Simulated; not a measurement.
# Single-point calculation, with input and output: HfC

The run: single-point calculation of HfC (2 atoms in the cell). Method and program: DFT PBEsol, scalar-relativistic, plane waves, PAW, no spin polarisation.

The structure derives from an entry of the Crystallography Open Database. Figures and captions count atoms from 1; the log counts them from 0 in places.

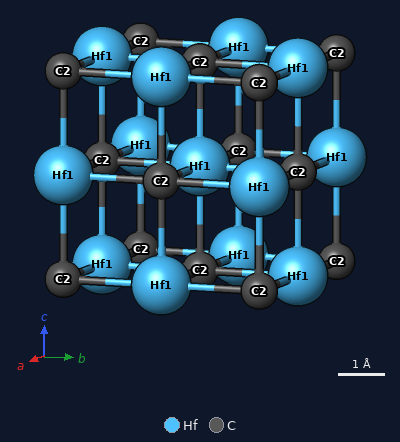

**Figure 1.** The structure (ball-and-stick view of the cell 4 times as large as that of the calculation, set on its symmetry axes, seen slightly off an axis; atoms are numbered from 1 in the order of the input). Near neighbours in the crystal (not all of them lie inside the picture): Hf has 6 C at 2.33 Å; C has 6 Hf at 2.33 Å.

**Summary**

| quantity | value |
| --- | --- |
| outcome | converged |
| space group (tolerance 0.01 Å) | Fm-3m (225) |
| electrons treated | 30 |
| free energy | −15846.6783 eV |
| Fermi energy | 19.860 eV |
| gap on the k-point mesh | none (metallic) |
| pressure | −6.47 GPa |
| largest force (length of the vector) | under 0.001 eV/Å |
| hardware | 1 thread of an Arm (aarch64) CPU, shared host |
| wall time | 1.1 s |
| peak memory | 0.27 GiB |

**Notes**

Spin–orbit coupling is left out, which matters for Hf. The cell is under a tension of 6.5 GPa at this level, so it is not at its equilibrium volume.

**Input**
```yaml
crystal:
  lattice:
    - [0.0, 2.325, 2.325]
    - [2.325, 0.0, 2.325]
    - [2.325, 2.325, 0.0]
  atoms:
    - { symbol: Hf, position: [0.5, 0.5, 0.5] }
    - { symbol: C, position: [0.0, 0.0, 0.0] }
basis:
  ecutwfc: 420
kpoints:
  mp_grid: { grid: [6, 6, 6] }
hamiltonian:
  xc: pbesol
scf:
  occupations: { method: gaussian, width: 0.1 }
output:
  forces: true
  stress: true
  eigenvalues: true
```

Run as:
```bash
dft run input.yaml --threads 1 --pin off --max-ram 2560MiB --backend cpu --events-out ev --progress --plain --runs-dir out
```

**What the program printed**
```
Engine: dft, aarch64-unknown-linux-gnu
Pseudopotentials: kind: paw
Pseudopotential: Hf, paw, valence charge 26, recommended cutoff 420 eV (normal), Hf.paw
Pseudopotential: C, paw, valence charge 4, recommended cutoff 420 eV (normal), C.paw
Functional definition: PBEsol
  exchange = pbesol_x
  correlation = pbesol_c
Crystal: 2 atoms, lattice volume = 25.136 Å³
Basis set: ecut = 420 eV, 531 PW (Γ), exchange–correlation on 48×48×48 points (8 copies of the dense FFT grid, shifted against one another)
Bands: 19, of which v1, the nominal top of the filled ones, is band 15 counted from 1 (14 counted from 0)
Symmetry: 48 space group operations
Space group: Fm-3m (ITA 225), of the structure as read, at distance tolerance 2.9e-5 Å
k-points: 16 of 216
Non-local potential: Hf, projectors of the file, l = 0: 3, l = 1: 2, l = 2: 2, l = 3: 3
Non-local potential: C, projectors of the file, l = 0: 2, l = 1: 2, l = 2: 1
PAW form: soft (Blöchl's): semilocal exchange-correlation on the pseudo side does not see the compensation charge
PAW frozen core: Hf, regenerated for the run's functional, and the local potential with it (the file was generated under x = pbe(κ = 0.804, μ = 0.2195149727645171), c = pbe(β = 0.06672455060314922))
PAW frozen core: C, regenerated for the run's functional, and the local potential with it (the file was generated under x = pbe(κ = 0.804, μ = 0.2195149727645171), c = pbe(β = 0.06672455060314922))
PAW one-centre angular grid: Hf, 590 points (default); XC on 64 Gauss nodes
PAW one-centre angular grid: C, 110 points (default); XC on 64 Gauss nodes
Initial density: superposition of atomic densities (neutral atoms: chi_scale 0, normalization atom), corrected by the library's trained network
Initial wavefunctions: pseudopotential atomic-orbital guess
Functional: x = pbesol(κ = 0.804, μ = 0.12345679012345678), c = pbesol(β = 0.046)
SCF iter   1: F=—  HF=-15846.683749 eV  |F-HF|=—  |Δ(HF+E_count)|=         —  Δρ=8.27e-3  dr2=2.10e-2  ethr=1.77e-3  ⟨swp⟩=5.0  Hψ=1235  notcnv=0
preconditioner: auto → none  [insulator: Δε(μ)=0.194 eV  Ē_g=18.102 eV  σ=0.100 eV  W_gap=0.82  n_scr=14 (ndim 8)  ℏωp=39.2 eV  f_vac=0.000  D(μ)=0.35/eV (n_scr^D=0)  ε∞_Penn≈5.7]
SCF iter   2: F=—  HF=-15846.678715 eV  |F-HF|=—  |Δ(HF+E_count)|=   5.03e-3  Δρ=2.43e-3  dr2=1.80e-3  ethr=7.00e-5  ⟨swp⟩=1.5  Hψ=464  notcnv=0
SCF iter   3: F=—  HF=-15846.678334 eV  |F-HF|=—  |Δ(HF+E_count)|=   3.81e-4  Δρ=4.87e-4  dr2=2.86e-5  ethr=6.02e-6  ⟨swp⟩=2.0  Hψ=379  notcnv=0
SCF iter   4: F=—  HF=-15846.678320 eV  |F-HF|=—  |Δ(HF+E_count)|=   1.38e-5  Δρ=2.02e-4  dr2=7.98e-6  ethr=9.54e-8  ⟨swp⟩=2.9  Hψ=618  notcnv=0
SCF iter   5: F=—  HF=-15846.678317 eV  |F-HF|=—  |Δ(HF+E_count)|=   3.95e-6  Δρ=7.06e-5  dr2=9.71e-7  ethr=2.66e-8  ⟨swp⟩=2.0  Hψ=512  notcnv=0
SCF iter   6: F=-15846.678316 eV  HF=-15846.678316 eV  |F-HF|=1.39e-8  |Δ(HF+E_count)|=   4.01e-7  Δρ=9.69e-6  dr2=1.62e-8  ethr=3.33e-10  ⟨swp⟩=4.8  Hψ=1671  notcnv=0
SCF 1 converged in 6 iterations: F = -15846.678316 eV  dr2 = 1.62e-8
  greatest PAW one-centre occupation: 0.998 electrons in one spin orbital (limit 2), on the Hf atom at site 0 (counted from 0), in its partial waves of l = 0
SCF converged after 6 iterations
Free energy (F): -15846.678316 eV
Harris-Foulkes:  -15846.678316 eV  (|F-HF|=1.39e-8)
Internal energy: -15846.676089 eV  (E = F + TS)
E sigma→0 (E₀):  -15846.677202 eV
Entropy (-TS):   -0.002227 eV (-1.114 meV/atom)
Fermi energy:    19.859597 eV
--- Per-component energies (eV) ---
  E_band       = 108.310677
  E_kinetic    = 510.949083
  E_local      = -4993.281321  (includes V_loc(G=0)·N_el)
  E_nonlocal   = -1211.389689
  E_hartree    = 2357.527107
  E_xc         = -346.048285
  E_vxc        = -326.236946  (∫ρ·V_xc dr)
  E_paw        = -6902.264712  (= ΣΔE_a)
  E_vpaw       = 1413.221654  (= ΣTr[D̂ρ^β])
  E_aug_tail   = 0.000006  (compensation charges beyond the density's cutoff)
  E_ewald      = -5263.440471
  E_core_change = 1.272192  (= ΣΔE_core)
  E_smearing   = -0.002227  (= −TS)
  E_closure    = 0.000000  (closes the sum)
  Σ components = -15846.678316   (vs F -15846.678316, Δ=0.00e0)
--- Forces (eV/Å), atoms counted from 1 ---
  atom   1  Hf     0.00000000    -0.00000000    -0.00000000
  atom   2  C     -0.00000000     0.00000000     0.00000000
  max |Σ_I F_I| component: 1.19e-28 eV/Å
--- Stress (GPa, compression-positive) ---
       -6.465211      -0.000000       0.000000
       -0.000000      -6.465211      -0.000000
        0.000000      -0.000000      -6.465211
  P = ⅓ Tr σ = -6.4652 GPa (-64.652 kbar)
--- Band table (eV; the first three rows and the last of 16) ---
  k-point 0: bands = ["-41.0973", "-9.5558", "-9.5558", "-9.5558", "7.6767", "8.9289", "8.9384", "8.9384", "8.9384", "9.0197", "9.0197", "9.0197", "21.0588", "21.0588", "21.0588", "21.2886", "21.2886", "21.2886", "23.3071"]
  k-point 1: bands = ["-41.0871", "-9.7357", "-9.5733", "-9.5733", "8.3145", "8.9386", "8.9538", "8.9538", "8.9743", "9.0058", "9.0058", "9.0203", "18.4465", "19.1598", "19.1598", "22.1638", "22.1638", "22.4887", "25.7321"]
  k-point 2: bands = ["-41.0667", "-10.0770", "-9.6080", "-9.6080", "8.8300", "8.9614", "8.9724", "8.9724", "8.9942", "8.9942", "9.0216", "10.1388", "15.5808", "17.5317", "17.5317", "23.6448", "23.9280", "23.9280", "28.9102"]
  k-point 15: bands = ["-41.0429", "-10.0666", "-9.8839", "-9.8001", "8.9317", "8.9632", "8.9664", "8.9664", "8.9880", "8.9950", "8.9950", "10.2017", "17.2412", "17.4179", "17.6121", "21.9790", "25.1955", "26.6688", "26.6826"]
```

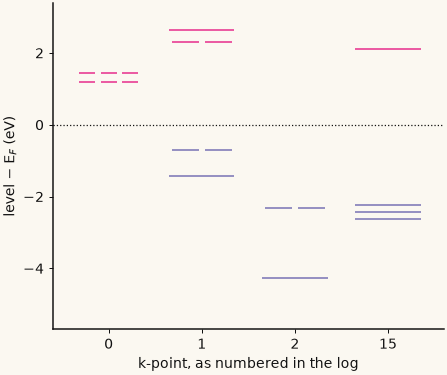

**Figure 2.** Kohn–Sham levels near the Fermi level (dotted) at the few k-points that the log prints; levels within 0.02 eV of each other stand side by side. The system is metallic on the full mesh.
